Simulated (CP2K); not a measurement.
# PBE/DZVP-MOLOPT-SR-GTH (core potential) run of C2H3F (SMILES C=CF)

What is the vertical singlet–triplet gap of C2H3F at PBE/DZVP-MOLOPT-SR-GTH (core potential)? 

The results are computed with CP2K 2026.2.

1 further run of the same task is left out (set aside as unsound or not needed).

**What was measured.**

From NIST CCCBDB, for the gas: dipole moment 1.43 D.

The results are compared with them further down.

### 1 Starting point

C2H3F has 6 atoms, charge 0, and is taken as a singlet. As SMILES, `C=CF`. Geometry: relaxed at PBE0-D4/def2-TZVP.

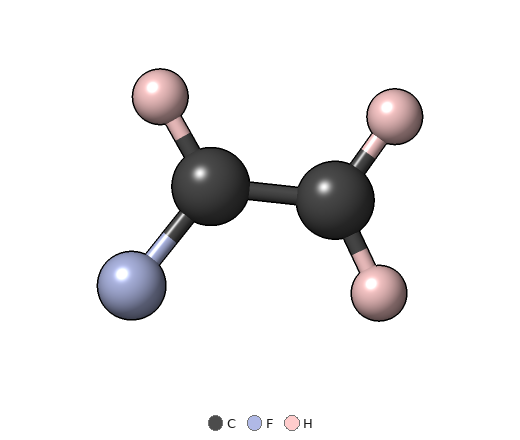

Viewed from a chosen angle; carbon dark grey, fluorine light blue, hydrogen pink.

### 2 A single-point energy at PBE/DZVP-MOLOPT-SR-GTH (core potential)

Contents of qs.inp:

```
&GLOBAL
   PROJECT_NAME qs
   RUN_TYPE ENERGY
   PRINT_LEVEL MEDIUM
&END GLOBAL

&FORCE_EVAL
   METHOD QS
   &DFT
      BASIS_SET_FILE_NAME BASIS_MOLOPT
      POTENTIAL_FILE_NAME GTH_POTENTIALS
      &QS
         METHOD GPW
         EPS_DEFAULT 1.0E-10
      &END QS
      &MGRID
         CUTOFF 400
         REL_CUTOFF 50
         NGRIDS 4
      &END MGRID
      &POISSON
         PERIODIC NONE
         POISSON_SOLVER MULTIPOLE
      &END POISSON
      &SCF
         SCF_GUESS ATOMIC
         EPS_SCF 1.0E-06
         MAX_SCF 30
         &OT
            MINIMIZER DIIS
            PRECONDITIONER FULL_SINGLE_INVERSE
         &END OT
         &OUTER_SCF
            EPS_SCF 1.0E-06
            MAX_SCF 10
         &END OUTER_SCF
      &END SCF
      &XC
         &XC_FUNCTIONAL PBE
         &END XC_FUNCTIONAL
      &END XC
      &PRINT
         &MOMENTS
            PERIODIC F
            REFERENCE COM
            MAX_MOMENT 1
         &END MOMENTS
         &MO_CUBES
            NLUMO 3
            NHOMO -1
            WRITE_CUBE F
         &END MO_CUBES
         &HIRSHFELD OFF
         &END HIRSHFELD
      &END PRINT
   &END DFT
   &SUBSYS
      &CELL
         ABC 9.1 9.2 8.6
         PERIODIC NONE
      &END CELL
      &COORD
         C      4.012700     4.745550     3.867750
         C      5.038900     4.652850     4.687150
         F      5.515100     3.476750     5.106050
         H      3.505000     3.865850     3.493950
         H      3.668700     5.723250     3.560850
         H      5.595000     5.486550     5.101250
      &END COORD
      &KIND C
         BASIS_SET DZVP-MOLOPT-SR-GTH-q4
         POTENTIAL GTH-PBE-q4
      &END KIND
      &KIND F
         BASIS_SET DZVP-MOLOPT-SR-GTH-q7
         POTENTIAL GTH-PBE-q7
      &END KIND
      &KIND H
         BASIS_SET DZVP-MOLOPT-SR-GTH-q1
         POTENTIAL GTH-PBE-q1
      &END KIND
   &END SUBSYS
&END FORCE_EVAL
```

The run is started by

```bash
OMP_NUM_THREADS=1 cp2k.psmp -i qs.inp -o qs.out
```

Log:

```text
CP2K| version string:                                       CP2K version 2026.2
[...]
 GLOBAL| Method name                                                        CP2K
[...]
 GLOBAL| Run type                                                         ENERGY
[...]
 DFT| Spin restricted Kohn-Sham (RKS) calculation                            RKS
 DFT| Multiplicity                                                             1
[...]
 DFT| Charge                                                                   0
[...]
 FUNCTIONAL| PBE:
 QS| Method:                                                                 GPW
[...]
 QS| Density cutoff [a.u.]:                                                200.0
[...]
 QS| Relative density cutoff [a.u.]:                                        25.0
[...]
                             - Atoms:                                          6
[...]
                             - Spherical basis functions:                     54
[...]
 Number of electrons:                                                         18
[...]
     1 OT DIIS     0.80E-01    0.7     0.20742002       -36.0391758340 -3.60E+01
[...]
    21 OT DIIS     0.80E-01    0.8     0.00000091       -37.3694094665 -1.76E-10
  *** SCF run converged in    21 steps ***
[...]
  Overlap energy of the core charge distribution:               0.00000245313368
  Self energy of the core charge distribution:                -95.21387045250144
  Core Hamiltonian energy:                                     27.99637048367729
  Hartree energy:                                              39.04478605432805
  Exchange-correlation energy:                                 -9.19669800512296
  Total energy:                                               -37.36940946648538
[...]
                     Mulliken Population Analysis
 #  Atom  Element  Kind  Atomic population                           Net charge
       1     C        1          4.134632                             -0.134632
       2     C        1          3.888795                              0.111205
       3     F        2          7.155382                             -0.155382
       4     H        3          0.942495                              0.057505
       5     H        3          0.938750                              0.061250
       6     H        3          0.939946                              0.060054
 # Total charge                             18.000000                  0.000000
[...]
  Dipole moment [Debye]
    X= -0.3974107E+00 Y=  0.1106546E+01 Z= -0.3541719E+00  Total=      1.2279320
[...]
 HOMO - LUMO gap [eV] :    5.791796
 ENERGY| Total FORCE_EVAL ( QS ) energy [hartree]            -37.369409466485379
[...]
```

It took 18 s on 1 thread of Arm Neoverse V2, shared host; peak memory 0.66 GiB.

### 3 The triplet, same level

Contents of run.inp:

```
&global
    project run
    run_type ENERGY
    print_level MEDIUM
&end global

&force_eval
    method QS
    &dft
        basis_set_file_name BASIS_MOLOPT
        potential_file_name GTH_POTENTIALS
        multiplicity 3
        lsd T
        &qs
            method GPW
            eps_default 1.0E-10
        &end qs
        &mgrid
            cutoff 400
            rel_cutoff 50
            ngrids 4
        &end mgrid
        &poisson
            periodic NONE
            poisson_solver MULTIPOLE
        &end poisson
        &scf
            scf_guess ATOMIC
            eps_scf 1.0E-06
            max_scf 30
            &ot
                minimizer DIIS
                preconditioner FULL_SINGLE_INVERSE
            &end ot
            &outer_scf
                eps_scf 1.0E-06
                max_scf 8
            &end outer_scf
        &end scf
        &xc
            &xc_functional PBE
            &end xc_functional
        &end xc
        &print
            &moments
                periodic F
                reference COM
                max_moment 1
            &end moments
            &mo_cubes
                nlumo 1
                nhomo -1
                write_cube F
            &end mo_cubes
            &hirshfeld OFF
            &end hirshfeld
        &end print
    &end dft
    &subsys
        &cell
            abc 9.1 9.2 8.6
            periodic NONE
        &end cell
        &coord
            C      4.012700     4.745550     3.867750
            C      5.038900     4.652850     4.687150
            F      5.515100     3.476750     5.106050
            H      3.505000     3.865850     3.493950
            H      3.668700     5.723250     3.560850
            H      5.595000     5.486550     5.101250
        &end coord
        &kind C
            basis_set DZVP-MOLOPT-SR-GTH-q4
            potential GTH-PBE-q4
        &end kind
        &kind F
            basis_set DZVP-MOLOPT-SR-GTH-q7
            potential GTH-PBE-q7
        &end kind
        &kind H
            basis_set DZVP-MOLOPT-SR-GTH-q1
            potential GTH-PBE-q1
        &end kind
    &end subsys
&end force_eval
```

The run is started by

```bash
OMP_NUM_THREADS=1 cp2k.psmp -i run.inp -o run.out
```

Log:

```text
CP2K| version string:                                       CP2K version 2026.2
[...]
 GLOBAL| Method name                                                        CP2K
[...]
 GLOBAL| Run type                                                         ENERGY
[...]
 DFT| Spin unrestricted (spin-polarized) Kohn-Sham calculation               UKS
 DFT| Multiplicity                                                             3
[...]
 DFT| Charge                                                                   0
[...]
 FUNCTIONAL| PBE:
 QS| Method:                                                                 GPW
[...]
 QS| Density cutoff [a.u.]:                                                200.0
[...]
 QS| Relative density cutoff [a.u.]:                                        25.0
[...]
                             - Atoms:                                          6
[...]
                             - Spherical basis functions:                     54
[...]
 Number of electrons:                                                         10
[...]
     1 OT DIIS     0.80E-01    1.2     0.09979046       -35.9384255170 -3.59E+01
[...]
     4 OT DIIS     0.80E-01    1.3     0.00000072       -37.2050315258 -2.34E-10
  *** SCF run converged in     4 steps ***
[...]
  Overlap energy of the core charge distribution:               0.00000245313368
  Self energy of the core charge distribution:                -95.21387045250144
  Core Hamiltonian energy:                                     28.32398071535200
  Hartree energy:                                              38.94691883981787
  Exchange-correlation energy:                                 -9.26206308156653
  Total energy:                                               -37.20503152576443
[...]
                     Mulliken Population Analysis
 #  Atom  Element  Kind  Atomic population (alpha,beta) Net charge  Spin moment
       1     C        1         2.562810     1.559503    -0.122313     1.003307
       2     C        1         2.417560     1.494809     0.087631     0.922750
       3     F        2         3.621859     3.526196    -0.148055     0.095663
       4     H        3         0.468285     0.473355     0.058359    -0.005070
       5     H        3         0.462198     0.470936     0.066865    -0.008738
       6     H        3         0.467288     0.475200     0.057512    -0.007912
 # Total charge and spin       10.000000     8.000000    -0.000000     2.000000
[...]
  Dipole moment [Debye]
    X= -0.5323540E+00 Y=  0.9907057E+00 Z= -0.4579615E+00  Total=      1.2143424
[...]
 HOMO - LUMO gap [eV] :    3.658033
 ENERGY| Total FORCE_EVAL ( QS ) energy [hartree]            -37.205031525764433
[...]
```

Run time: 46 s. Hardware: 1 thread of Arm Neoverse V2, shared host; peak memory 0.83 GiB.

### 4 Results

Level: PBE/DZVP-MOLOPT-SR-GTH (core potential).

| quantity | value |
| --- | --- |
| singlet: total energy | -37.36941 Eh |
| singlet: dipole moment | 1.23 D |
| singlet: HOMO energy | -6.41 eV |
| singlet: LUMO energy | -0.61 eV |
| singlet: HOMO–LUMO gap | 5.79 eV |
| triplet: total energy | -37.20503 Eh |
| triplet: dipole moment | 1.21 D |
| triplet: HOMO energy (highest over α and β) | -1.85 eV |
| triplet: ⟨S²⟩ | 2.007 |
| vertical energy of the triplet above the singlet | 4.473 eV |

At this shape the triplet lies 4.47 eV (432 kJ/mol) above the singlet. At PBE/DZVP-MOLOPT-SR-GTH: The measured dipole moment is 1.43 D (NIST CCCBDB); the computed value is 0.20 D (14 %) too low.
